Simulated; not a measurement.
# InCl₂: crystal structure

InCl₂ in the orthorhombic space group Pnna; a = 7.475 Å, b = 9.393 Å and c = 9.503 Å. Cell and atoms were relaxed with LDA.

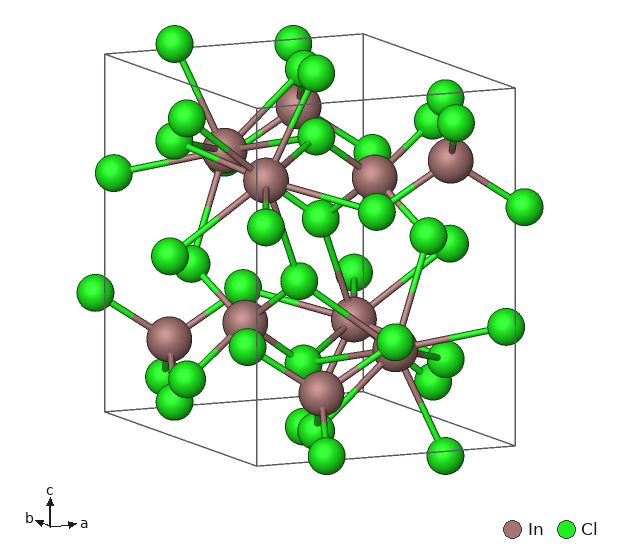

Thin lines mark the conventional cell. Atoms beyond the cell are drawn where they complete the neighbours of those inside.

Of the 8 In atoms in the cell, 4 have four Cl neighbours, 2.36–2.37 Å away, at the corners of a tetrahedron. The other 4 have eight Cl neighbours, four at 3.07–3.13 Å and four at 3.21–3.22 Å. Each Cl is bound to three In. The bonds link all atoms into one three-dimensional net.

The conventional cell holds 8 formula units in 667.2 Å³, which makes a density of 3.70 g/cm³. The structure is taken as given: this run doesn't tell whether it is the form that the compound takes at room conditions.

Run time: 2 min on 4 threads of Arm Neoverse V2, shared host (cell relaxation, LDA, InCl2, 24 atoms, k-mesh 4×3×3, cutoff 420 eV).
